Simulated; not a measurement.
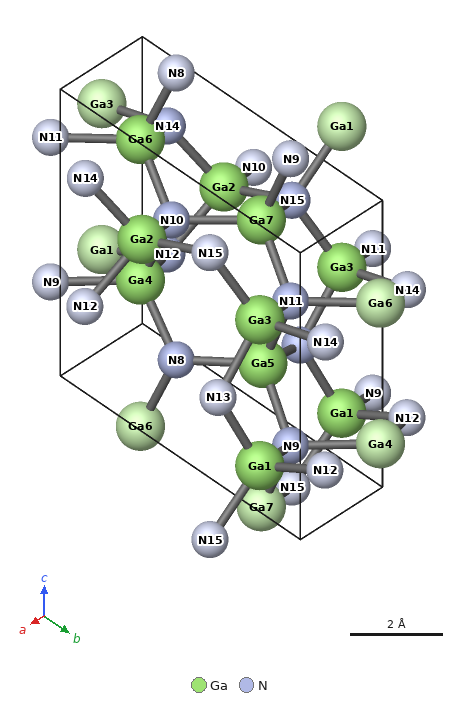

The input geometry (ball-and-stick view of the cell of the calculation, seen at an oblique angle; neighbours outside the cell are drawn fainter; atoms are numbered from 1 in the order of the input).

**Geometry relaxation, with input and output: Ga7N8 (charge +1) (part 1 of 3)**

- system: Ga7N8 (defect cell, 15 atoms in the cell, total charge +1)
- method: DFT PBE, scalar-relativistic, plane waves, PAW, spin-polarised

The structure derives from an entry of the Crystallography Open Database. Figures and captions count atoms from 1; the log counts them from 0 in places.

The input:
```yaml
crystal:
  lattice:
    - [0.0, 0.0, -5.243030492]
    - [-3.2184289239, 5.5744824167, 0.0]
    - [6.4368578478, 0.0, 0.0]
  atoms:
    - { symbol: Ga, position: [0.0015035738, 0.8312461766, 0.1617770123] }
    - { symbol: Ga, position: [0.0015010799, 0.3398959658, 0.6704396647] }
    - { symbol: Ga, position: [0.001503573, 0.8312397808, 0.6704373095] }
    - { symbol: Ga, position: [0.5051400147, 0.1641725336, 0.3375093222] }
    - { symbol: Ga, position: [0.5051383942, 0.6740326897, 0.3375056968] }
    - { symbol: Ga, position: [0.5051463826, 0.1641716684, 0.8276472542] }
    - { symbol: Ga, position: [0.5042746936, 0.6674602937, 0.8342203595] }
    - { symbol: "N", position: [0.5713355202, 0.3359283567, 0.169532242], spin: 0.5 }
    - { symbol: "N", position: [0.630575215, 0.8328452814, 0.1649914674] }
    - { symbol: "N", position: [0.6305750592, 0.336689534, 0.6688361262] }
    - { symbol: "N", position: [0.6305761787, 0.8328430033, 0.6688320855] }
    - { symbol: "N", position: [0.1379697068, 0.148938933, 0.3523556984], spin: 0.5 }
    - { symbol: "N", position: [0.1364737448, 0.7032160578, 0.3511920215], spin: 0.5 }
    - { symbol: "N", position: [0.1406433669, 0.1519898772, 0.8011163347], spin: 0.5 }
    - { symbol: "N", position: [0.1297748046, 0.6674569368, 0.8342170807] }
  host:
    lattice:
      - [3.2184289239, 0.0, 0.0]
      - [-1.6092144619, 2.7872412084, 0.0]
      - [0.0, 0.0, 5.243030492]
    atoms:
      - { symbol: Ga, position: [0.3333333333, 0.6666666667, -0.0008683119] }
      - { symbol: Ga, position: [0.6666666667, 0.3333333333, 0.4991316881] }
      - { symbol: "N", position: [0.3333333333, 0.6666666667, 0.3758683119] }
      - { symbol: "N", position: [0.6666666667, 0.3333333333, 0.8758683119] }
total_charge: 1
basis:
  ecutwfc: 420
  xc_grid: 2
kpoints:
  mp_grid: { grid: [3, 3, 3], shift: [0.0, 0.0, 0.0] }
hamiltonian:
  xc: pbe
scf:
  occupations: { method: gaussian, width: 0.01 }
output:
  forces: true
  stress: false
  eigenvalues: true
  populations: true
  charged_corrections:
    defect_position: [0.00086831, 0.33333333, 0.16666667]
    epsilon: [[10.4942, 0.0, 0.0], [0.0, 10.4942, 0.0], [0.0, 0.0, 11.6904]]
  write_density: true
  write_potential: true
  elf: true
  volumetric_format: npy
magnetization:
  spin_polarized: true
relax:
  adjacent_minimum: "off"
  f_tol: 0.025
  max_steps: 45
```

Command:
```bash
dft run input.yaml --threads 2 --pin off --max-ram 5120MiB --backend cpu --events-out ev --progress --plain --runs-dir out
```

What the program printed:
```
Engine: dft, x86_64-unknown-linux-gnu
Pseudopotentials: kind: paw
Pseudopotential: Ga, paw, valence charge 13, recommended cutoff 420 eV (normal), Ga.paw
Pseudopotential: N, paw, valence charge 5, recommended cutoff 420 eV (normal), N.paw
Functional definition: PBE
  parameter kappa = 0.804
  parameter beta = 0.06672455060314922
  exchange = pbe_x(kappa = kappa, mu = beta*pi^2/3)
  correlation = pbe_c(beta = beta)
Crystal: 15 atoms, lattice volume = 188.131 Å³
Basis set: ecut = 420 eV, 3713 PW (Γ), exchange–correlation on 72×90×90 points (8 copies of the dense FFT grid, shifted against one another)
Bands: 81, of which v1, the nominal top of the filled ones, is band 65 counted from 1 (64 counted from 0)
Symmetry: 1 space group operations
Space group: P1 (ITA 1), of the structure as read, at distance tolerance 5.7e-5 Å
Magnetic group: BNS 1.1 (UNI 1), of the structure as read, at distance tolerance 5.7e-5 Å
k-points: 14 of 27 (time reversal used)
Non-local potential: Ga, projectors of the file, l = 0: 2, l = 1: 2, l = 2: 3, l = 3: 1
Non-local potential: N, projectors of the file, l = 0: 2, l = 1: 2, l = 2: 1
PAW form: soft (Blöchl's): semilocal exchange-correlation on the pseudo side does not see the compensation charge
PAW one-centre angular grid: Ga, 590 points (default); XC on 64 Gauss nodes
PAW one-centre angular grid: N, 110 points (default); XC on 64 Gauss nodes
Initial density: superposition of atomic densities (chi_scale 0.1, normalization cell, long waves kept (reshape's long-wave potential 0.10 eV rms))
Starting moments: Σ|m| = 2 μB on 4 of 15 sites
Initial wavefunctions: pseudopotential atomic-orbital guess
Functional: x = pbe(κ = 0.804, μ = 0.2195149727645171), c = pbe(β = 0.06672455060314922)
SCF iter   1: F=—  HF=-29567.744404 eV  |F-HF|=—  |Δ(HF+E_count)|=         —  Δρ=6.33e-2 (↑5.93e-2 ↓6.33e-2)  dr2=2.23e1  dr2_m=1.92e-1  M=0.815 μB ∫|m|=1.085 μB  β_m=0.30  ethr=3.10e-3  ⟨swp⟩=6.1  Hψ=7319  notcnv=0  defer=9
preconditioner: auto → Resta (q_TF=auto, 2.565 Å⁻¹)  ε∞=4.3  [insulator: Δε(μ)=0.063 eV  Ē_g=16.923 eV  σ=0.010 eV  W_gap=0.74  n_scr=58 (ndim 8)  ℏωp=30.9 eV  f_vac=0.020  D(μ)=6.66/eV (n_scr^D=46)  ε∞_Penn≈4.3]
spin=Collinear: Resta preconditioning applied to the charge; magnetization (m = ρ↑ − ρ↓) channel mixes plain (no charge-response kernel on spin).
SCF iter   2: F=—  HF=-29563.086190 eV  |F-HF|=—  |Δ(HF+E_count)|=    4.66e0  Δρ=3.81e-2 (↑3.41e-2 ↓3.81e-2)  dr2=7.18e0  dr2_m=1.11e-1  M=0.815 μB ∫|m|=1.029 μB  β_m=0.30  ethr=3.10e-3  ⟨swp⟩=2.1  Hψ=4579  notcnv=0  defer=312
SCF iter   3: F=—  HF=-29561.188563 eV  |F-HF|=—  |Δ(HF+E_count)|=    1.90e0  Δρ=1.85e-2 (↑1.85e-2 ↓1.81e-2)  dr2=2.05e0  dr2_m=7.23e-2  M=1.324 μB ∫|m|=1.471 μB  β_m=0.30  ethr=3.10e-3  ⟨swp⟩=2.9  Hψ=3959  notcnv=0  defer=311
SCF iter   4: F=—  HF=-29561.095434 eV  |F-HF|=—  |Δ(HF+E_count)|=   9.31e-2  Δρ=1.34e-2 (↑1.33e-2 ↓1.34e-2)  dr2=1.39e0  dr2_m=4.46e-2  M=0.815 μB ∫|m|=1.033 μB  β_m=0.30  ethr=1.58e-3  ⟨swp⟩=2.2  Hψ=2824  notcnv=0  defer=283
SCF iter   5: F=—  HF=-29560.903342 eV  |F-HF|=—  |Δ(HF+E_count)|=   1.92e-1  Δρ=9.57e-3 (↑9.57e-3 ↓6.43e-3)  dr2=6.28e-1  dr2_m=2.74e-2  M=0.800 μB ∫|m|=0.996 μB  β_m=0.30  ethr=1.07e-3  ⟨swp⟩=2.0  Hψ=2243  notcnv=0  defer=283
SCF iter   6: F=—  HF=-29560.863320 eV  |F-HF|=—  |Δ(HF+E_count)|=   4.00e-2  Δρ=5.48e-3 (↑5.48e-3 ↓4.92e-3)  dr2=1.13e-1  dr2_m=1.88e-2  M=0.815 μB ∫|m|=1.128 μB  β_m=0.30  ethr=4.83e-4  ⟨swp⟩=2.0  Hψ=2422  notcnv=0  defer=283
SCF iter   7: F=—  HF=-29560.884014 eV  |F-HF|=—  |Δ(HF+E_count)|=   2.07e-2  Δρ=4.46e-3 (↑4.46e-3 ↓2.88e-3)  dr2=3.28e-2  dr2_m=1.23e-2  M=0.880 μB ∫|m|=1.186 μB  β_m=0.30  ethr=8.68e-5  ⟨swp⟩=2.0  Hψ=2790  notcnv=0  defer=283
SCF iter   8: F=—  HF=-29560.896080 eV  |F-HF|=—  |Δ(HF+E_count)|=   1.21e-2  Δρ=3.75e-3 (↑3.75e-3 ↓2.11e-3)  dr2=2.75e-2  dr2_m=1.08e-2  M=0.930 μB ∫|m|=1.243 μB  β_m=0.30  ethr=2.52e-5  ⟨swp⟩=2.6  Hψ=3485  notcnv=0  defer=283
SCF iter   9: F=—  HF=-29560.898411 eV  |F-HF|=—  |Δ(HF+E_count)|=   2.33e-3  Δρ=2.46e-3 (↑2.46e-3 ↓2.16e-3)  dr2=7.87e-3  dr2_m=7.98e-3  M=0.961 μB ∫|m|=1.274 μB  β_m=0.30  ethr=2.12e-5  ⟨swp⟩=2.0  Hψ=2323  notcnv=0  defer=283
SCF iter  10: F=—  HF=-29560.901907 eV  |F-HF|=—  |Δ(HF+E_count)|=   3.50e-3  Δρ=2.19e-3 (↑2.19e-3 ↓1.96e-3)  dr2=1.28e-3  dr2_m=7.10e-3  M=0.963 μB ∫|m|=1.287 μB  β_m=0.30  ethr=6.06e-6  ⟨swp⟩=2.0  Hψ=2946  notcnv=0  defer=283
SCF iter  11: F=—  HF=-29560.905554 eV  |F-HF|=—  |Δ(HF+E_count)|=   3.65e-3  Δρ=1.96e-3 (↑1.96e-3 ↓1.88e-3)  dr2=5.06e-4  dr2_m=6.22e-3  M=0.963 μB ∫|m|=1.296 μB  β_m=0.30  ethr=9.83e-7  ⟨swp⟩=2.0  Hψ=3917  notcnv=0  defer=283
SCF iter  12: F=—  HF=-29560.908665 eV  |F-HF|=—  |Δ(HF+E_count)|=   3.11e-3  Δρ=2.15e-3 (↑2.02e-3 ↓2.15e-3)  dr2=1.28e-3  dr2_m=7.28e-3  M=1.007 μB ∫|m|=1.341 μB  β_m=0.30  ethr=3.89e-7  ⟨swp⟩=2.0  Hψ=3980  notcnv=0  defer=283
SCF iter  13: F=—  HF=-29560.912476 eV  |F-HF|=—  |Δ(HF+E_count)|=   3.81e-3  Δρ=2.77e-3 (↑2.77e-3 ↓2.72e-3)  dr2=1.44e-3  dr2_m=1.27e-2  M=1.103 μB ∫|m|=1.430 μB  β_m=0.30  ethr=3.89e-7  ⟨swp⟩=2.0  Hψ=3854  notcnv=0  defer=283
SCF iter  14: F=—  HF=-29560.918803 eV  |F-HF|=—  |Δ(HF+E_count)|=   6.33e-3  Δρ=3.39e-3 (↑3.39e-3 ↓3.37e-3)  dr2=3.16e-3  dr2_m=1.90e-2  M=1.220 μB ∫|m|=1.541 μB  β_m=0.30  ethr=3.89e-7  ⟨swp⟩=2.0  Hψ=3897  notcnv=0  defer=283
SCF iter  15: F=—  HF=-29560.927801 eV  |F-HF|=—  |Δ(HF+E_count)|=   9.00e-3  Δρ=3.71e-3 (↑3.66e-3 ↓3.71e-3)  dr2=9.77e-3  dr2_m=2.14e-2  M=1.306 μB ∫|m|=1.635 μB  β_m=1.00  ethr=3.89e-7  ⟨swp⟩=2.1  Hψ=3996  notcnv=0  defer=283
SCF iter  16: F=—  HF=-29560.955891 eV  |F-HF|=—  |Δ(HF+E_count)|=   2.81e-2  Δρ=4.15e-3 (↑4.15e-3 ↓4.01e-3)  dr2=5.75e-2  dr2_m=1.91e-2  M=1.557 μB ∫|m|=1.919 μB  β_m=1.00  ethr=3.89e-7  ⟨swp⟩=3.0  Hψ=5062  notcnv=0  defer=283
SCF iter  17: F=—  HF=-29560.979417 eV  |F-HF|=—  |Δ(HF+E_count)|=   2.35e-2  Δρ=4.68e-3 (↑4.68e-3 ↓2.97e-3)  dr2=7.87e-2  dr2_m=1.32e-2  M=1.735 μB ∫|m|=2.148 μB  β_m=1.00  ethr=3.89e-7  ⟨swp⟩=3.0  Hψ=4685  notcnv=0  defer=283
SCF iter  18: F=—  HF=-29561.000466 eV  |F-HF|=—  |Δ(HF+E_count)|=   2.10e-2  Δρ=6.45e-3 (↑6.45e-3 ↓3.55e-3)  dr2=1.11e-1  dr2_m=2.67e-2  M=2.043 μB ∫|m|=2.443 μB  β_m=1.00  ethr=3.89e-7  ⟨swp⟩=3.1  Hψ=4558  notcnv=0  defer=279
SCF iter  19: F=—  HF=-29561.026198 eV  |F-HF|=—  |Δ(HF+E_count)|=   2.57e-2  Δρ=5.97e-3 (↑5.97e-3 ↓3.08e-3)  dr2=1.49e-1  dr2_m=1.17e-2  M=2.148 μB ∫|m|=2.630 μB  β_m=0.30  ethr=3.89e-7  ⟨swp⟩=3.0  Hψ=4783  notcnv=0  defer=279
Mixer restart at iter 19: flushing history
spin-set hold released at iteration 19 (site moments' squared step at or under half its running peak, from the soft ceiling on): the magnetisation degrees of freedom join the quasi-Newton model from the next iteration; the mixer history was flushed
SCF iter  20: F=—  HF=-29561.020332 eV  |F-HF|=—  |Δ(HF+E_count)|=   5.87e-3  Δρ=2.52e-3 (↑2.52e-3 ↓2.27e-3)  dr2=2.39e-2  dr2_m=2.86e-3  M=2.148 μB ∫|m|=2.538 μB  β_m=0.33  ethr=3.89e-7  ⟨swp⟩=3.1  Hψ=5295  notcnv=0  defer=279
SCF iter  21: F=—  HF=-29561.022709 eV  |F-HF|=—  |Δ(HF+E_count)|=   2.38e-3  Δρ=1.82e-3 (↑1.82e-3 ↓1.67e-3)  dr2=1.17e-2  dr2_m=2.29e-3  M=2.148 μB ∫|m|=2.563 μB  β_m=0.49  ethr=3.89e-7  ⟨swp⟩=2.9  Hψ=4215  notcnv=0  defer=279
SCF iter  22: F=—  HF=-29561.026474 eV  |F-HF|=—  |Δ(HF+E_count)|=   3.77e-3  Δρ=1.54e-3 (↑1.54e-3 ↓9.37e-4)  dr2=9.77e-3  dr2_m=1.25e-3  M=2.175 μB ∫|m|=2.584 μB  β_m=0.46  ethr=3.89e-7  ⟨swp⟩=2.9  Hψ=4316  notcnv=0  defer=279
SCF iter  23: F=—  HF=-29561.027109 eV  |F-HF|=—  |Δ(HF+E_count)|=   6.36e-4  Δρ=1.21e-3 (↑1.21e-3 ↓1.21e-3)  dr2=9.44e-4  dr2_m=2.35e-3  M=2.291 μB ∫|m|=2.588 μB  β_m=0.73  ethr=3.89e-7  ⟨swp⟩=2.5  Hψ=4183  notcnv=0  defer=279
SCF iter  24: F=—  HF=-29561.030381 eV  |F-HF|=—  |Δ(HF+E_count)|=   3.27e-3  Δρ=1.73e-3 (↑1.73e-3 ↓1.66e-3)  dr2=5.90e-4  dr2_m=4.83e-3  M=2.451 μB ∫|m|=2.670 μB  β_m=0.25  ethr=3.89e-7  ⟨swp⟩=2.0  Hψ=4041  notcnv=0  defer=279
SCF iter  25: F=-29561.033535 eV  HF=-29561.035200 eV  |F-HF|=1.67e-3  |Δ(HF+E_count)|=   4.82e-3  Δρ=2.08e-3 (↑2.08e-3 ↓1.68e-3)  dr2=5.58e-3  dr2_m=4.85e-3  M=2.592 μB ∫|m|=2.800 μB  β_m=0.87  ethr=3.89e-7  ⟨swp⟩=2.1  Hψ=4018  notcnv=0  defer=279
SCF iter  26: F=-29561.036309 eV  HF=-29561.036492 eV  |F-HF|=1.83e-4  |Δ(HF+E_count)|=   1.29e-3  Δρ=1.42e-3 (↑1.42e-3 ↓1.34e-3)  dr2=2.29e-3  dr2_m=2.74e-3  M=2.598 μB ∫|m|=2.808 μB  β_m=0.86  ethr=3.89e-7  ⟨swp⟩=2.1  Hψ=4046  notcnv=0  defer=279
SCF iter  27: F=-29561.034248 eV  HF=-29561.040699 eV  |F-HF|=6.45e-3  |Δ(HF+E_count)|=   4.21e-3  Δρ=2.24e-3 (↑2.24e-3 ↓2.06e-3)  dr2=1.16e-2  dr2_m=5.95e-3  M=2.735 μB ∫|m|=2.936 μB  β_m=0.46  ethr=3.89e-7  ⟨swp⟩=3.0  Hψ=4275  notcnv=0  defer=279  recentre
SCF iter  28: F=-29561.040896 eV  HF=-29561.037671 eV  |F-HF|=3.23e-3  |Δ(HF+E_count)|=   3.03e-3  Δρ=2.09e-3 (↑2.09e-3 ↓1.92e-3)  dr2=1.28e-3  dr2_m=6.57e-3  M=2.691 μB ∫|m|=2.891 μB  β_m=0.38  ethr=3.89e-7  ⟨swp⟩=2.5  Hψ=4088  notcnv=0  defer=279
SCF iter  29: F=-29561.045885 eV  HF=-29561.045678 eV  |F-HF|=2.06e-4  |Δ(HF+E_count)|=   8.01e-3  Δρ=1.17e-3 (↑1.04e-3 ↓1.17e-3)  dr2=1.33e-3  dr2_m=1.90e-3  M=2.792 μB ∫|m|=3.009 μB  β_m=0.85  ethr=3.89e-7  ⟨swp⟩=3.0  Hψ=4567  notcnv=0  defer=279
SCF iter  30: F=-29561.047062 eV  HF=-29561.047584 eV  |F-HF|=5.22e-4  |Δ(HF+E_count)|=   1.91e-3  Δρ=8.94e-4 (↑8.94e-4 ↓7.13e-4)  dr2=1.25e-3  dr2_m=8.72e-4  M=2.823 μB ∫|m|=3.049 μB  β_m=0.87  ethr=3.89e-7  ⟨swp⟩=2.6  Hψ=4152  notcnv=0  defer=279
SCF iter  31: F=-29561.046405 eV  HF=-29561.048390 eV  |F-HF|=1.98e-3  |Δ(HF+E_count)|=   8.05e-4  Δρ=8.53e-4 (↑8.53e-4 ↓5.66e-4)  dr2=2.53e-3  dr2_m=4.66e-4  M=2.821 μB ∫|m|=3.046 μB  β_m=0.67  ethr=3.89e-7  ⟨swp⟩=2.8  Hψ=4153  notcnv=0  defer=280
SCF iter  32: F=-29561.048192 eV  HF=-29561.048684 eV  |F-HF|=4.92e-4  |Δ(HF+E_count)|=   2.94e-4  Δρ=6.16e-4 (↑2.19e-4 ↓6.16e-4)  dr2=7.75e-4  dr2_m=2.06e-4  M=2.886 μB ∫|m|=3.103 μB  β_m=0.80  ethr=3.89e-7  ⟨swp⟩=2.0  Hψ=4041  notcnv=0  defer=281
SCF iter  33: F=-29561.048237 eV  HF=-29561.048609 eV  |F-HF|=3.72e-4  |Δ(HF+E_count)|=   7.51e-5  Δρ=6.16e-4 (↑2.55e-4 ↓6.16e-4)  dr2=6.86e-4  dr2_m=2.37e-4  M=2.913 μB ∫|m|=3.126 μB  β_m=0.90  ethr=3.89e-7  ⟨swp⟩=2.0  Hψ=3881  notcnv=0  defer=281
SCF iter  34: F=-29561.048119 eV  HF=-29561.048776 eV  |F-HF|=6.57e-4  |Δ(HF+E_count)|=   1.67e-4  Δρ=5.11e-4 (↑2.55e-4 ↓5.11e-4)  dr2=8.40e-4  dr2_m=1.43e-4  M=2.918 μB ∫|m|=3.127 μB  β_m=0.95  ethr=3.89e-7  ⟨swp⟩=2.0  Hψ=3812  notcnv=0  defer=281
SCF iter  35: F=-29561.048554 eV  HF=-29561.048783 eV  |F-HF|=2.29e-4  |Δ(HF+E_count)|=   7.33e-6  Δρ=2.35e-4 (↑2.35e-4 ↓1.98e-4)  dr2=2.81e-4  dr2_m=2.83e-5  M=2.908 μB ∫|m|=3.122 μB  β_m=0.77  ethr=3.89e-7  ⟨swp⟩=2.0  Hψ=3224  notcnv=0  defer=281
SCF iter  36: F=-29561.048738 eV  HF=-29561.048764 eV  |F-HF|=2.67e-5  |Δ(HF+E_count)|=   1.87e-5  Δρ=1.11e-4 (↑7.49e-5 ↓1.11e-4)  dr2=3.78e-5  dr2_m=7.99e-6  M=2.916 μB ∫|m|=3.126 μB  β_m=0.77  ethr=2.16e-7  ⟨swp⟩=2.0  Hψ=3078  notcnv=0  defer=281
SCF iter  37: F=-29561.048759 eV  HF=-29561.048766 eV  |F-HF|=6.46e-6  |Δ(HF+E_count)|=   1.67e-6  Δρ=6.77e-5 (↑3.81e-5 ↓6.77e-5)  dr2=1.05e-5  dr2_m=3.11e-6  M=2.917 μB ∫|m|=3.128 μB  β_m=0.89  ethr=1.20e-8  ⟨swp⟩=15.9  Hψ=18367  notcnv=0
SCF iter  38: F=-29561.048733 eV  HF=-29561.048772 eV  |F-HF|=3.88e-5  |Δ(HF+E_count)|=   5.90e-6  Δρ=7.69e-5 (↑7.41e-5 ↓7.69e-5)  dr2=4.44e-5  dr2_m=3.50e-6  M=2.923 μB ∫|m|=3.132 μB  β_m=0.89  ethr=8.07e-9  ⟨swp⟩=11.5  Hψ=20069  notcnv=0  recentre
SCF iter  39: F=-29561.048727 eV  HF=-29561.048774 eV  |F-HF|=4.72e-5  |Δ(HF+E_count)|=   2.09e-6  Δρ=8.43e-5 (↑7.12e-5 ↓8.43e-5)  dr2=5.28e-5  dr2_m=2.29e-6  M=2.917 μB ∫|m|=3.128 μB  β_m=0.89  ethr=8.07e-9  ⟨swp⟩=2.1  Hψ=3806  notcnv=0  recentre
SCF iter  40: F=-29561.048750 eV  HF=-29561.048770 eV  |F-HF|=2.02e-5  |Δ(HF+E_count)|=   3.58e-6  Δρ=7.96e-5 (↑7.96e-5 ↓5.60e-5)  dr2=2.48e-5  dr2_m=4.41e-6  M=2.925 μB ∫|m|=3.134 μB  β_m=0.62  ethr=8.07e-9  ⟨swp⟩=2.0  Hψ=3762  notcnv=0
SCF iter  41: F=-29561.048769 eV  HF=-29561.048770 eV  |F-HF|=5.16e-7  |Δ(HF+E_count)|=   7.60e-7  Δρ=2.36e-5 (↑2.36e-5 ↓1.71e-5)  dr2=1.00e-6  dr2_m=5.30e-7  M=2.924 μB ∫|m|=3.134 μB  ethr=8.07e-9  ⟨swp⟩=8.9  Hψ=15938  notcnv=0
at 2 of the mixer's solves, the last at iteration 28, it left a direction of its history that read negative out of its fit and stepped the other way along it
SCF 1 converged in 41 iterations: F = -29561.048769 eV  dr2 = 1.00e-6
  greatest PAW one-centre occupation: 0.996 electrons in one spin orbital (limit 2), on the Ga atom at site 4 (counted from 0), in its partial waves of l = 2
```

Timing: the PBE relaxation behind this (15 atoms in its input) needed 93 s on 2 threads of AMD EPYC 9R45 (Zen 5), with a peak memory of 0.78 GiB. The machine was shared, so the time is rough. The program was a development build.
